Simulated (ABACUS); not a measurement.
# Band-structure run, with input and output: SrO (part 1 of 2)

System: SrO (Fm-3m, 2 atoms in the cell).
Method: Kohn-Sham DFT of a periodic cell, PBE, PseudoDojo NC SR 0.5 PBE stringent, no spin polarisation (ABACUS 3.10.1).

The structure derives from an entry of the Crystallography Open Database.

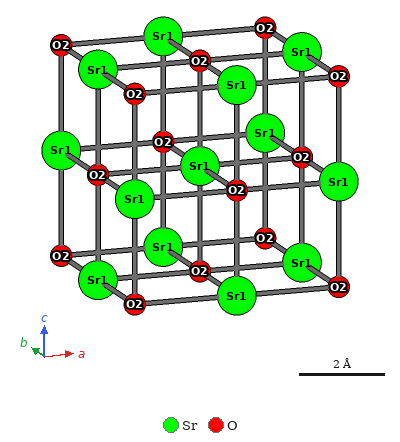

The input geometry (ball-and-stick view of the cell 4 times as large as that of the calculation, set on its symmetry axes, seen slightly off an axis; atoms are numbered from 1 in the order of the input). Near neighbours in the crystal (not all of them lie inside the picture): Sr has 6 O at 2.57 Å; O has 6 Sr at 2.57 Å.

**The input**
```python
"""ABACUS run from a structure file: ASE reads it, the script writes STRU, KPT and INPUT."""
import re
import subprocess
from ase.io import read
from ase.units import Bohr

atoms = read("SrO.cif")
atoms = atoms[(-atoms.numbers).argsort(kind="stable")]  # ABACUS lists atoms element by element
pseudo = {'Sr': 'Sr.upf', 'O': 'O.upf'}
orbital = {'Sr': 'Sr_confined-atom_9au_3s2p2d.orb', 'O': 'O_confined-atom_6au_2s2p1d.orb'}
magmoms = None
kmesh = [8, 8, 8]
params = {
    'suffix': 'SrO',
    'calculation': 'scf',
    'basis_type': 'lcao',
    'pseudo_dir': './',
    'orbital_dir': './',
    'symmetry': 1,
    'dft_functional': 'pbe',
    'ecutwfc': 100,
    'pseudo_rcut': 10,
    'nspin': 1,
    'nbands': 18,
    'ks_solver': 'genelpa',
    'smearing_method': 'fd',
    'smearing_sigma': 0.00367493,
    'scf_thr': 1e-07,
    'scf_nmax': 100,
    'mixing_type': 'broyden',
    'mixing_beta': 0.7,
    'cal_force': 1,
    'cal_stress': 1,
    'out_mul': 1,
    'out_chg': 1,
}

symbols = atoms.get_chemical_symbols()
elements = list(dict.fromkeys(symbols))
lines = ["ATOMIC_SPECIES"] + [f"{e} {atoms.get_masses()[symbols.index(e)]:.4f} {pseudo[e]}" for e in elements]
if orbital:
    lines += ["", "NUMERICAL_ORBITAL"] + [orbital[e] for e in elements]
lines += ["", "LATTICE_CONSTANT", f"{1 / Bohr:.10f}", "", "LATTICE_VECTORS"]
lines += [" ".join(f"{x:.10f}" for x in v) for v in atoms.cell]
lines += ["", "ATOMIC_POSITIONS", "Direct"]
for e in elements:
    lines += ["", e, "0.0", str(symbols.count(e))]
    for i, p in enumerate(atoms.get_scaled_positions(wrap=False)):
        if symbols[i] == e:
            mag = "" if magmoms is None else " mag " + " ".join(str(x) for x in (magmoms[i] if isinstance(magmoms[i], list) else [magmoms[i]]))
            lines.append(" ".join(f"{x:.10f}" for x in p) + " 1 1 1" + mag)
open("STRU", "w").write("\n".join(lines) + "\n")
open("KPT", "w").write("K_POINTS\n0\nGamma\n%d %d %d 0 0 0\n" % tuple(kmesh))
open("INPUT", "w").write("INPUT_PARAMETERS\n" + "".join(f"{k:<20s}{v}\n" for k, v in params.items()))

done = subprocess.run(['mpirun', '-np', '4', 'abacus'])
if done.returncode:
    raise SystemExit(done.returncode)
log = open("OUT.SrO/running_scf.log").read()
print("final energy (eV):", re.findall(r"FINAL_ETOT_IS (\S+)", log))
```

**File SrO.cif**
```
data_SrO
_cell_length_a 3.62929627
_cell_length_b 3.62929627
_cell_length_c 3.62929627
_cell_angle_alpha 60.00000000
_cell_angle_beta 60.00000000
_cell_angle_gamma 60.00000000
_space_group_name_H-M_alt 'P1'
_space_group_name_Hall 'P 1'
_space_group_IT_number 1
loop_
_space_group_symop_operation_xyz
'x,y,z'
loop_
_atom_site_label
_atom_site_type_symbol
_atom_site_symmetry_multiplicity
_atom_site_Wyckoff_symbol
_atom_site_fract_x
_atom_site_fract_y
_atom_site_fract_z
_atom_site_occupancy
Sr1 Sr 1 a 0.5000000000 0.5000000000 0.5000000000 1
O1 O 1 a 0.0000000000 0.0000000000 0.0000000000 1
```

**File INPUT**
```
INPUT_PARAMETERS
suffix              SrO
calculation         scf
basis_type          lcao
pseudo_dir          ./
orbital_dir         ./
symmetry            1
dft_functional      pbe
ecutwfc             100
pseudo_rcut         10
nspin               1
nbands              18
ks_solver           genelpa
smearing_method     fd
smearing_sigma      0.00367493
scf_thr             1e-07
scf_nmax            100
mixing_type         broyden
mixing_beta         0.7
cal_force           1
cal_stress          1
out_mul             1
out_chg             1
```

**File STRU**
```
ATOMIC_SPECIES
Sr 87.6200 Sr.upf
O 15.9990 O.upf

NUMERICAL_ORBITAL
Sr_confined-atom_9au_3s2p2d.orb
O_confined-atom_6au_2s2p1d.orb

LATTICE_CONSTANT
1.8897261258

LATTICE_VECTORS
3.6292962700 0.0000000000 0.0000000000
1.8146481350 3.1430627677 0.0000000000
1.8146481350 1.0476875892 2.9633079956

ATOMIC_POSITIONS
Direct

Sr
0.0
1
0.5000000000 0.5000000000 0.5000000000 1 1 1

O
0.0
1
0.0000000000 0.0000000000 0.0000000000 1 1 1
```

**File KPT**
```
K_POINTS
0
Gamma
8 8 8 0 0 0
```

Hardware: 4 threads of Intel Xeon @ 2.50GHz (Skylake/Cascade Lake), 16 GiB of memory available, shared host.

Run as:
```bash
OMP_NUM_THREADS=1 python run_abacus.py > log
```

**The program's output**
```
ABACUS v3.10.1

               Atomic-orbital Based Ab-initio Computation at UStc

 ------------------------------------------------------------------------------------

 READING GENERAL INFORMATION
                           global_out_dir = OUT.SrO/
                           global_in_card = INPUT
                               pseudo_dir = ./
                              orbital_dir = ./
                                    DSIZE = 4
                                    GSIZE = 1

 READING UNITCELL INFORMATION
                                    ntype = 2
                  lattice constant (Bohr) = 1.88973
              lattice constant (Angstrom) = 1

 READING ATOM TYPE 1
                               atom label = Sr
                      L=0, number of zeta = 3
                      L=1, number of zeta = 2
                      L=2, number of zeta = 2
             number of atom for this type = 1

 READING ATOM TYPE 2
                               atom label = O
                      L=0, number of zeta = 2
                      L=1, number of zeta = 2
                      L=2, number of zeta = 1
             number of atom for this type = 1

                        TOTAL ATOM NUMBER = 2
DIRECT COORDINATES
    atom                   x                   y                   z     mag                  vx                  vy                  vz
taud_Sr1            0.5000000000        0.5000000000        0.5000000000  0.0000        0.0000000000        0.0000000000        0.0000000000
taud_O1            0.0000000000        0.0000000000        0.0000000000  0.0000        0.0000000000        0.0000000000        0.0000000000

                          Volume (Bohr^3) = 228.112
                             Volume (A^3) = 33.8027

 Lattice vectors: (Cartesian coordinate: in unit of a_0)
              +3.6293                  +0                  +0
             +1.81465            +3.14306                  +0
             +1.81465            +1.04769            +2.96331
 Reciprocal vectors: (Cartesian coordinate: in unit of 2 pi/a_0)
            +0.275536           -0.159081           -0.112487
                   -0           +0.318161           -0.112487
                   +0                  -0           +0.337461
 The esolver type has been set to : ksdft_lcao

                PAO radial cut off (Bohr) = 10

 Read in pseudopotential file is Sr.upf
                     pseudopotential type = NC
          exchange-correlation functional = PBE
                 nonlocal core correction = 1
                        valence electrons = 10
                                     lmax = 2
                           number of zeta = 3
                     number of projectors = 6
                           L of projector = 0
                           L of projector = 0
                           L of projector = 1
                           L of projector = 1
                           L of projector = 2
                           L of projector = 2
                PAO radial cut off (Bohr) = 10

 Read in pseudopotential file is O.upf
                     pseudopotential type = NC
          exchange-correlation functional = PBE
                 nonlocal core correction = 1
                        valence electrons = 6
                                     lmax = 2
                           number of zeta = 2
                     number of projectors = 5
                           L of projector = 0
                           L of projector = 0
                           L of projector = 1
                           L of projector = 1
                           L of projector = 2
     initial pseudo atomic orbital number = 9

 SETUP THE ELECTRONS NUMBER
            electron number of element Sr = 10
      total electron number of element Sr = 10
             electron number of element O = 6
       total electron number of element O = 6
            AUTOSET number of electrons:  = 16
                           occupied bands = 8
                                   NLOCAL = 32
                                   NBANDS = 18
                                   NBANDS = 18
                                   NLOCAL = 32

%%%%%%%%%%%%%%%%%%%%%%%%%%%%%%%%%%%%%%%%%%%%%%%%%%%%%%%%%%%%%%%%%%%%%%%%%%%%%%%%%%%%%%%%%%%%%%%%%%%%%%%%%%
 Warning: the number of valence electrons in pseudopotential > 2 for Sr: [Kr] 5s2
 Pseudopotentials with additional electrons can yield (more) accurate outcomes, but may be less efficient.
 If you're confident that your chosen pseudopotential is appropriate, you can safely ignore this warning.
%%%%%%%%%%%%%%%%%%%%%%%%%%%%%%%%%%%%%%%%%%%%%%%%%%%%%%%%%%%%%%%%%%%%%%%%%%%%%%%%%%%%%%%%%%%%%%%%%%%%%%%%%%

 SETUP THE PLANE WAVE BASIS
 energy cutoff for charge/potential (unit:Ry) = 400
            fft grid for charge/potential = [ 45, 45, 45 ]
                        fft grid division = [ 3, 3, 3 ]
        big fft grid for charge/potential = [ 15, 15, 15 ]
                                     nbxx = 900
                                     nrxx = 24300

 SETUP PLANE WAVES FOR CHARGE/POTENTIAL
                    number of plane waves = 30827
                         number of sticks = 1285

 PARALLEL PW FOR CHARGE/POTENTIAL
     PROC   COLUMNS(POT)             PW
        1            321           7706
        2            322           7710
        3            321           7706
        4            321           7705
 --------------- sum -------------------
        4           1285          30827
                            number of |g| = 320
                                  max |g| = 36.1378
                                  min |g| = 0.11388

----------- Double Check Mixing Parameters Begin ------------
mixing_type: broyden
mixing_beta: 0.7
mixing_gg0: 1
mixing_gg0_min: 0.1
mixing_ndim: 8
----------- Double Check Mixing Parameters End ------------

 LATTICE VECTORS: (CARTESIAN COORDINATE: IN UNIT OF A0)
              +3.6293                  +0                  +0
             +1.81465            +3.14306                  +0
             +1.81465            +1.04769            +2.96331
                       right hand lattice = 1
                                   NORM_A = 3.6293
                                   NORM_B = 3.6293
                                   NORM_C = 3.6293
                           ALPHA (DEGREE) = 60
                           BETA  (DEGREE) = 60
                           GAMMA (DEGREE) = 60

 The lattice vectors have been changed (STRU_SIMPLE.cif)

(for optimal symmetric configuration:)
                             BRAVAIS TYPE = 3
                     BRAVAIS LATTICE NAME = 03. Cubic F (face-centered)
                                    ibrav = 3
                                    IBRAV = 3
                                  BRAVAIS = FACE CENTERED CUBIC
                       LATTICE CONSTANT A = 5.1326
Original cell was already a primitive cell.
                        ROTATION MATRICES = 48
              PURE POINT GROUP OPERATIONS = 48
                   SPACE GROUP OPERATIONS = 48
                              POINT GROUP = O_h
               POINT GROUP IN SPACE GROUP = O_h

 SETUP K-POINTS
                                    nspin = 1
                   Input type of k points = Monkhorst-Pack(Gamma)
                                   nkstot = 512
                       right hand lattice = 1
(for reciprocal lattice: )
                             BRAVAIS TYPE = 2
                     BRAVAIS LATTICE NAME = 02. Cubic I (body-centered)
                                    ibrav = 2
                       right hand lattice = 1
(for k-lattice: )
                             BRAVAIS TYPE = 2
                     BRAVAIS LATTICE NAME = 02. Cubic I (body-centered)
                                    ibrav = 2
                       right hand lattice = 1
                        ROTATION MATRICES = 48
                               nkstot_ibz = 29
K-POINTS REDUCTION ACCORDING TO SYMMETRY
     IBZ    DIRECT_X    DIRECT_Y    DIRECT_Z  WEIGHT  ibz2bz
       1  0.00000000  0.00000000  0.00000000  0.0020       0
       2  0.12500000  0.12500000  0.12500000  0.0156       1
       3  0.25000000  0.25000000  0.25000000  0.0156       2
       4  0.37500000  0.37500000  0.37500000  0.0156       3
       5  0.50000000  0.50000000  0.50000000  0.0078       4
       6  0.12500000  0.12500000  0.00000000  0.0117       9
       7  0.25000000  0.25000000  0.12500000  0.0469      10
       8  0.37500000  0.37500000  0.25000000  0.0469      11
       9  0.50000000  0.50000000  0.37500000  0.0469      12
      10  0.50000000  0.37500000  0.37500000  0.0469      13
      11  0.37500000  0.25000000  0.25000000  0.0469      14
      12  0.12500000  0.12500000  0.25000000  0.0234      15
      13  0.25000000  0.25000000  0.00000000  0.0117      18
      14  0.37500000  0.37500000  0.12500000  0.0469      19
      15  0.50000000  0.50000000  0.25000000  0.0469      20
      16 -0.37500000  0.37500000  0.37500000  0.0469      21
      17  0.50000000  0.25000000  0.25000000  0.0234      22
      18  0.37500000  0.37500000  0.00000000  0.0117      27
      19  0.50000000  0.50000000  0.12500000  0.0469      28
      20 -0.25000000  0.37500000  0.37500000  0.0234      29
      21  0.50000000  0.50000000  0.00000000  0.0059      36
      22  0.37500000  0.25000000  0.12500000  0.0469      83
      23  0.50000000  0.37500000  0.25000000  0.0938      84
      24  0.50000000  0.37500000 -0.37500000  0.0469      85
      25  0.50000000  0.37500000  0.12500000  0.0469      92
      26  0.50000000  0.37500000 -0.25000000  0.0938      93
      27 -0.37500000  0.37500000  0.25000000  0.0469      94
      28 -0.12500000  0.50000000  0.37500000  0.0234     101
      29  0.50000000  0.25000000 -0.25000000  0.0117     166

                               nkstot now = 29
[... K-POINTS DIRECT COORDINATES: 29 rows ...]

           k-point number in this process = 29
       minimum distributed K point number = 29
[... stars of the k points ...]

[... K-POINTS CARTESIAN COORDINATES: 29 rows ...]

[... K-POINTS DIRECT COORDINATES: 29 rows ...]

 SETUP PLANE WAVES FOR WAVE FUNCTIONS
     energy cutoff for wavefunc (unit:Ry) = 100
              fft grid for wave functions = [ 45, 45, 45 ]
                    number of plane waves = 4957
                         number of sticks = 379

 PARALLEL PW FOR WAVE FUNCTIONS
     PROC   COLUMNS(POT)             PW
        1             95           1240
        2             94           1238
        3             95           1240
        4             95           1239
 --------------- sum -------------------
        4            379           4957

 SET NONLOCAL PSEUDOPOTENTIAL PROJECTORS
 SET NONLOCAL PSEUDOPOTENTIAL PROJECTORS
 max number of nonlocal projetors among all species is 6

 -------------------------------------------
 SELF-CONSISTENT
 -------------------------------------------

 SETUP SEARCHING RADIUS FOR PROGRAM TO SEARCH ADJACENT ATOMS
                  longest orb rcut (Bohr) = 9
   longest nonlocal projector rcut (Bohr) = 1.54
                     search radius (Bohr) = 21.1
              searching radius is (Bohr)) = 21.1
         searching radius unit is (Bohr)) = 1.89
                         PeriodicBoundary = 1
                        Radius(unit:lat0) = 11.2
                                   glayer = [ 5, 5, 5 ]
                             glayer_minus = [ 4, 4, 4 ]

Find the coordinate range of the input atom(unit:lat0).
                                  min_tau = [ -29, -16.8, -11.9 ]
                                  max_tau = [ 32.7, 18.9, 13.3 ]
                                BoxNumber = [ 9, 9, 9 ]

 SETUP EXTENDED REAL SPACE GRID FOR GRID INTEGRATION
                          real space grid = [ 45, 45, 45 ]
                 big cell numbers in grid = [ 15, 15, 15 ]
             meshcell numbers in big cell = [ 3, 3, 3 ]
                        extended fft grid = [ 25, 25, 25 ]
                dimension of extened grid = [ 66, 66, 66 ]
                            UnitCellTotal = 125
              Atom number in sub-FFT-grid = 2
    Local orbitals number in sub-FFT-grid = 32
                                ParaV.nnr = 19440
                                 init_chg = atomic

 LCAO ALGORITHM --------------- ION=   1  ELEC=   1--------------------------------

 Density error is 0.136773851967
----------------------------------------------------------
     Energy           Rydberg                 eV
----------------------------------------------------------
 E_KohnSham     -101.5683062268      -1381.9077008940
 E_Harris       -98.6546683126       -1342.2656233510
 E_Fermi        0.7003238484         9.5283947834
----------------------------------------------------------

 LCAO ALGORITHM --------------- ION=   1  ELEC=   2--------------------------------

 Density error is 0.15434571819
----------------------------------------------------------
     Energy           Rydberg                 eV
----------------------------------------------------------
 E_KohnSham     -101.6749342788      -1383.3584499671
 E_Harris       -106.0958488964      -1443.5080791378
 E_Fermi        0.8093094152         11.0112194918
----------------------------------------------------------
```
